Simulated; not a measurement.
# Charge state +1 of Zn_Al in AlN (P6_3mc), part 2 of 2

Aim: the structure, spin and electronic states of Zn_Al in AlN (P6_3mc) with charge +1. The model is a cell of 72 host atoms with 1 Al taken out and 1 Zn put in.

Plane-wave PAW DFT, r2SCAN; relaxation and single points of a defect supercell at fixed charge in a uniform background.

So far: The structure; Relaxing the atoms, r2SCAN.

### Step 2. Relaxing the atoms, r2SCAN (continued)

Level of this step: plane-wave PAW DFT, r2SCAN; relaxation of all atoms of a defect supercell at fixed charge in a uniform background; PAW set soft_1.

Relaxation path:

```csv
step,energy less that of the first step (eV),largest force component (eV/Å)
1,0.0000,2.5916
2,-1.6515,1.3137
3,-2.1618,1.1683
4,-2.3239,0.2147
5,-2.3370,0.0470
6,-2.3307,0.2762
7,-2.3392,0.0252
8,-2.3395,0.0122
```

Relaxation step 6 was tried and not accepted.

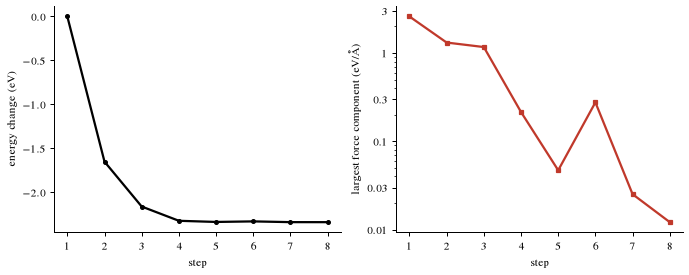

Energy and largest force along the relaxation.

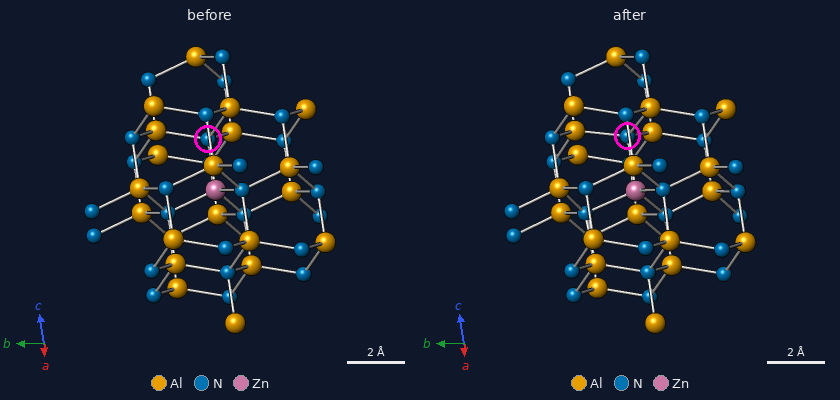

Before and after: the atoms that start within 5 Å of the centre. N40, which moves most, is ringed if it is among them.

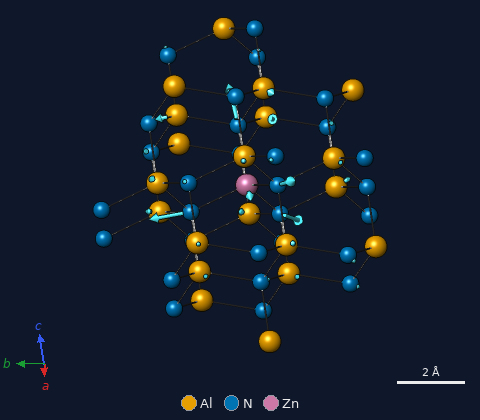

Displacements in the relaxation from the typed sites near the centre, exaggerated; the longest in the cell stands for 0.12 Å.

The atoms that moved most (Å, from the sites as typed, ahead of the random displacement):

| atom | dx | dy | dz | length |
| --- | --- | --- | --- | --- |
| N40 | 0.027 | 0.008 | 0.117 | 0.120 |
| N43 | -0.006 | 0.101 | -0.006 | 0.102 |
| N35 | 0.085 | -0.053 | -0.004 | 0.100 |
| N11 | -0.075 | -0.040 | -0.017 | 0.086 |
| Al37 | 0.040 | -0.018 | 0.002 | 0.044 |
| Al45 | 0.009 | 0.039 | 0.000 | 0.040 |
| Zn34 | -0.014 | -0.003 | -0.032 | 0.035 |
| Al13 | -0.021 | -0.015 | -0.018 | 0.031 |

The largest force component ends at 0.0122 eV/Å, within the tolerance of 0.02 eV/Å. The energy fell by 2.34 eV, counted from the randomly displaced start.

Neighbours of Zn34 at the end:

| atom | distance (Å) |
| --- | --- |
| N11 | 1.951 |
| N43 | 1.980 |
| N35 | 1.985 |
| N40 | 2.049 |
| Al9 | 3.045 |
| N36 | 3.046 |
| Al41 | 3.047 |
| Al33 | 3.054 |
| Al13 | 3.086 |
| Al10 | 3.103 |
| Al2 | 3.106 |

### Step 3. Single point on the relaxed structure

Defect states can disperse in a cell of this size, so the energy is taken again at a 2×2×2 shifted mesh, on the relaxed structure. This run also reports how far each state near the gap is spread.

The sampling is now a 2×2×2 shifted mesh.

qp1.point/input.yaml reads:

```yaml
crystal:
  checkpoint: "../qp1.relax.run"
  host: checkpoint
total_charge: 1
basis:
  ecutwfc: 500
  xc_grid: 2
hamiltonian:
  xc: r2scan
  pseudopotentials: { kind: paw, paw: { folder: soft_1 } }
kpoints:
  mp_grid: { grid: [2, 2, 2], shift: [0.5, 0.5, 0.5] }
scf:
  occupations: { method: fermi_dirac, width: 0.01 }
  max_iter: 100
output:
  forces: true
  eigenvalues: true
  charged_corrections:
    epsilon: [4.49, 4.49, 4.72]
    static_epsilon: [8.15, 8.15, 9.65]
    defect_position: [0.444444, 0.555556, 0.499602]
  eigenstates: { localisation: true }
  populations: true
  band_densities: [{ bands: [v1, v1] }, { bands: [c1, c1] }]
  write_density: true
  write_potential: true
  volumetric_format: npy
  elf: true
checkpoint:
  read: "../qp1.relax.run"
  write: "../qp1.point.run"
  compress: false
  write_wavefunctions: false
  write_every: 100000
```

Started as:

```bash
$ dft run input.yaml --threads 4 --pin off --max-ram 7536MiB --backend cpu --events-out ev --progress --plain --runs-dir out
```

Numbers of over 12 decimals in the logs are rounded to 6 here.

Log:

```text
[...]
crystal.checkpoint: the structure is that of <dir>, a `relax` run, at its step 8: its result, under r2scan at a charge of 1 e; 72 atoms read, 0 with a starting moment; crystal.structure_sha256 for this input is
[...]
Crystal: 72 atoms, lattice volume = 748.907 Å³
Basis set: ecut = 500 eV, 18913 PW (Γ), exchange–correlation on 144×144×150 points (8 copies of the dense FFT grid, shifted against one another)
Bands: 220, of which v1, the nominal top of the filled ones, is band 148 counted from 1 (147 counted from 0)
Symmetry: 1 space group operations
[...]
k-points: 4 of 8 (time reversal used)
[...]
Stability of the state it starts from, as read at its close in the unpolarized treatment: not read negative (Ritz values of 1 − χ₀K, real part plus size of imaginary part, from 1.0 to 1.4, by its mixing steps under no symmetry)
[...]
SCF iter  13: F=-36212.683971 eV  HF=-36212.683971 eV  |F-HF|=2.72e-8  |Δ(HF+E_count)|=   3.13e-8  Δρ=2.27e-6  dr2=4.12e-8  dr2_τ=2.47e-9  ethr=3.38e-11  ⟨swp⟩=18.0  Hψ=7439  notcnv=0
SCF 1 converged in 13 iterations: F = -36212.683971 eV  dr2 = 4.12e-8
[...]
SCF converged after 13 iterations
Free energy (F): -36212.683971 eV
[...]
Internal energy: -36212.669449 eV  (E = F + TS)
E sigma→0 (E₀):  -36212.676710 eV
Entropy (-TS):   -0.014522 eV (-0.202 meV/atom)
Fermi energy:    6.891300 eV
[...]
--- Forces (eV/Å), atoms counted from 1 ---
  atom   1  Al     0.06048038    -0.05368294    -0.03509317
  atom   2  Al     0.20089090    -0.11615555     0.22813997
  [... 6 atoms left out ...]
  atom   9  Al     0.04057711     0.03976766    -0.18982114
  [... 1 atom left out ...]
  atom  11  N     -0.13476277    -0.02540127    -0.16135678
  [... 1 atom left out ...]
  atom  13  Al     0.12151023     0.09125341     0.13731204
  [... 19 atoms left out ...]
  atom  33  Al     0.12302601     0.02864790     0.04426897
  atom  34  Zn     0.28400881     0.02311030     0.11102988
  atom  35  N     -0.10160658     0.02209357    -0.07002989
  atom  36  N     -0.06183344     0.01584770     0.08680471
  [... 3 atoms left out ...]
  atom  40  N     -0.11124778    -0.07236457    -0.02617756
  atom  41  Al     0.02160761     0.07327299    -0.03103863
  [... 1 atom left out ...]
  atom  43  N     -0.02071783    -0.05112389    -0.14955543
  [... 29 atoms left out ...]
  max |Σ_I F_I| component: 2.06e-3 eV/Å
[...]
F Makov-Payne    = n/a  (the rows are of the electrons' constant alone; dft place-levels tells what screens the charge)
[...]
--- Band table (eV) ---
[...]
[... further k-points left out ...]
--- Löwdin populations: 72 sites ---
  site symbol       q [e]
     0     Al      1.8569
     1     Al      1.8719
  [... 6 atoms left out ...]
     8     Al      1.8754
  [... 1 atom left out ...]
    10      N      6.1146
  [... 1 atom left out ...]
    12     Al      1.8735
  [... 19 atoms left out ...]
    32     Al      1.8776
    33     Zn     10.4212
    34      N      6.0837
    35      N      6.0581
  [... 3 atoms left out ...]
    39      N      5.9925
    40     Al      1.8765
  [... 1 atom left out ...]
    42      N      6.0804
  [... 29 atoms left out ...]
  spilling = 0.008355 (of n_electrons = 296.000000)
--- Band densities, each state counted as filled ---
  window                                       electrons  max residual (eV)  cut levels
  bands: [v1, v1]                               2.000000            3.6e-10           0
  bands: [c1, c1]                               2.000000             2.0e-8           0
```

Wall time 98 s (4 threads of Arm Neoverse V1, shared host); peak memory 4 GiB.

Under r2SCAN at a 2×2×2 shifted mesh the largest force component on this structure is 0.28 eV/Å, so it isn't at rest in these settings.

States next to the filling edge at the first k-point, on the run's own zero (eigenstates.tsv). The participation number counts the atoms that a state is spread over, of 72; bands count from 0.

| spin | band | energy (eV) | occupation | participation | largest share on | share |
| --- | --- | --- | --- | --- | --- | --- |
| both | 142 | 6.380 | 2.00 | 32.5 | N36 | 0.09 |
| both | 143 | 6.443 | 2.00 | 39.7 | N55 | 0.05 |
| both | 144 | 6.514 | 2.00 | 29.6 | N11 | 0.09 |
| both | 145 | 6.598 | 2.00 | 38.0 | N59 | 0.05 |
| both | 146 | 6.681 | 2.00 | 37.0 | N11 | 0.06 |
| both | 147 | 6.813 | 2.00 | 12.4 | N35 | 0.19 |
| both | 148 | 6.913 | 0.20 | 13.9 | N40 | 0.20 |
| both | 149 | 12.951 | 0.00 | 68.6 | Al61 | 0.02 |
| both | 150 | 12.975 | 0.00 | 67.8 | Al38 | 0.02 |
| both | 151 | 13.051 | 0.00 | 68.2 | Zn34 | 0.02 |
| both | 152 | 13.225 | 0.00 | 63.4 | Al22 | 0.03 |

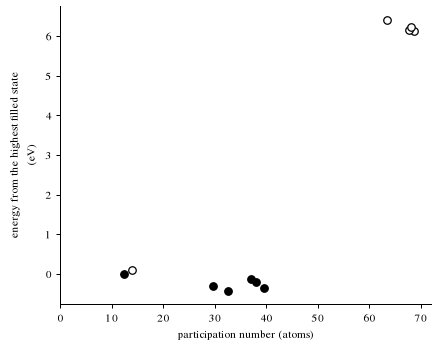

States next to the filling edge at the first k-point: energy against spread. Filled marks are occupied, open marks empty.

Löwdin populations of the atoms near the centre, and their excess over far atoms of the same element, which can also hold differences between inequivalent host sites (the log counts sites from 0):

```csv
atom,distance from the centre (Å),electrons,excess
Zn34,0.04,10.421,-
N11,1.97,6.115,0.063
N35,1.98,6.084,0.032
N43,1.99,6.080,0.028
N40,2.02,5.992,-0.059
Al13,3.07,1.873,0.019
Al41,3.07,1.877,0.022
Al33,3.07,1.878,0.023
```

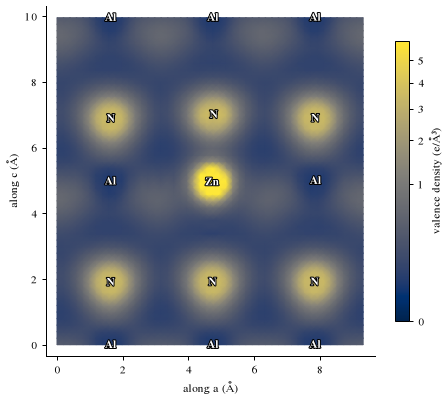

Valence density in the ac plane at fractional y = 0.556, through the centre, with atoms of Al and N and Zn within 0.45 Å of it. It is the smooth field of the valence electrons, not physical close to the nuclei. The colour scale is stretched toward low values.

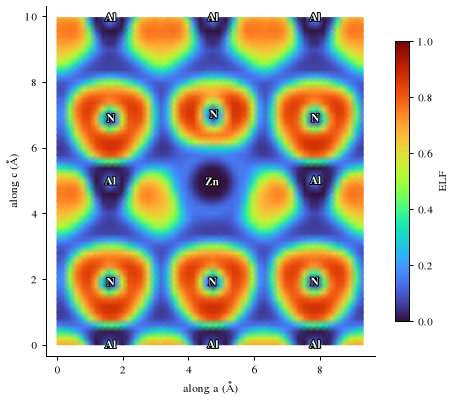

ELF in the ac plane at fractional y = 0.556, through the centre, with atoms of Al and N and Zn within 0.45 Å of it. It is the smooth field of the valence electrons, not physical close to the nuclei.

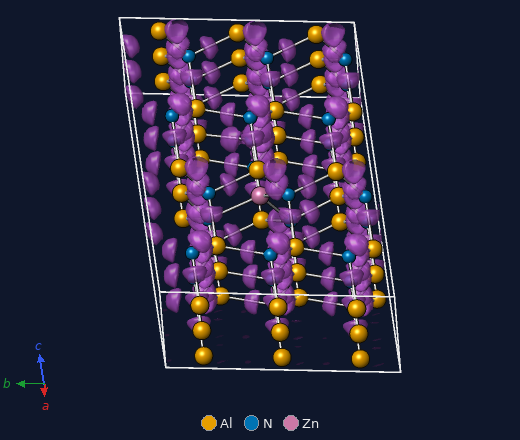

Surface of ELF = 0.84.

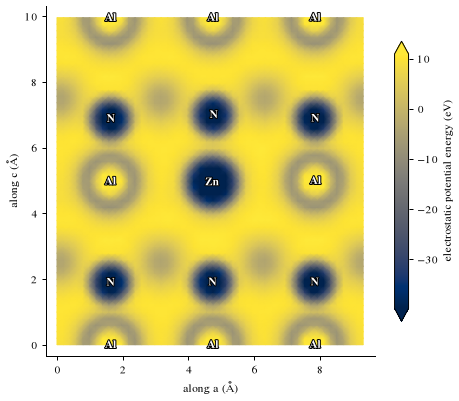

Electrostatic potential energy in the ac plane at fractional y = 0.556, through the centre, with atoms of Al and N and Zn within 0.45 Å of it. With pseudopotentials it is smooth inside the atoms' cores, unlike the true potential.

From the caveats of place-levels on the r2SCAN run of this state at a 2×2×2 shifted mesh, each cut to its opening words:

- charge +1: it parts from the run at its places by a charge that spreads by about 2.4 Å along one vector (1.4 Å or more is wide), by its potential at epsilon [4.49, 4.49, [...]
- charge +1: the host's ions (past the first shell or, of a walk that freed a part, those that it held) aren't shown at rest: they stand up to 0.044 Å off their sites, 0.46 [...]

### Step 4. Outcome

| Property | Result |
| --- | --- |
| charge | +1 |
| total moment | none, the run has no spin polarisation |
| energy over the lowest state of this charge, uncorrected | 0.17 eV |
| energy gained in the first finished relaxation of this state as set up | 2.34 eV, from the randomly displaced start |
| largest displacement from the ideal sites | 0.12 Å |
| neighbours of Zn34 | N 1.95, N 1.98, N 1.98, N 2.05, Al 3.04, N 3.05, Al 3.05, Al 3.05, Al 3.09, Al 3.10, Al 3.11 Å |
| move of Zn34 off its site | 0.04 Å |
| states at the filling edge | filled in part |

What this shows: At charge +1 the cell relaxes by 2.34 eV from its start (a figure that depends in part on that start) in its first finished relaxation; after the last one (r2SCAN) atoms stand up to 0.12 Å from the ideal sites. place-levels (r2SCAN) holds charge +1 at 2 μB (lowest) and 0 μB (0.13 eV over the lowest), and puts (+1/0) at -0.03 eV (with band filling) above the valence top, with a gap of 4.88 eV. Another run of this charge, with another spin or start, lies 0.17 eV lower under r2SCAN at a 2×2×2 shifted mesh, a margin that sampling or further relaxation can turn. The energy fell by 2.340 eV from the randomly displaced start; against the sites as typed, N40 ends farthest off, by 0.12 Å. Under r2SCAN at a 2×2×2 shifted mesh, some levels at the filling edge are filled in part, under a smearing of 0.01 eV. What this leaves open: r2SCAN makes the gap too small and tends to spread out bound carriers; force components of up to 0.28 eV/Å remain in a run at the final settings.

[Logs are printed without paths, hosts, clocks, repeated set-up lines and the standing remarks that a program may print on its own settings, such as how far it seeks lower states.]

[Hosts, paths, dates, database ids (printed as entryN), source tags and the programs' standing remarks are cut or masked in the printed files.]

[A defect's name tells the site on which it was built; relaxed atoms can leave that site.]

[For some hosts the program warned that the k-mesh of the response run may be too coarse for force constants and the static dielectric constant; such warnings are not shown here.]
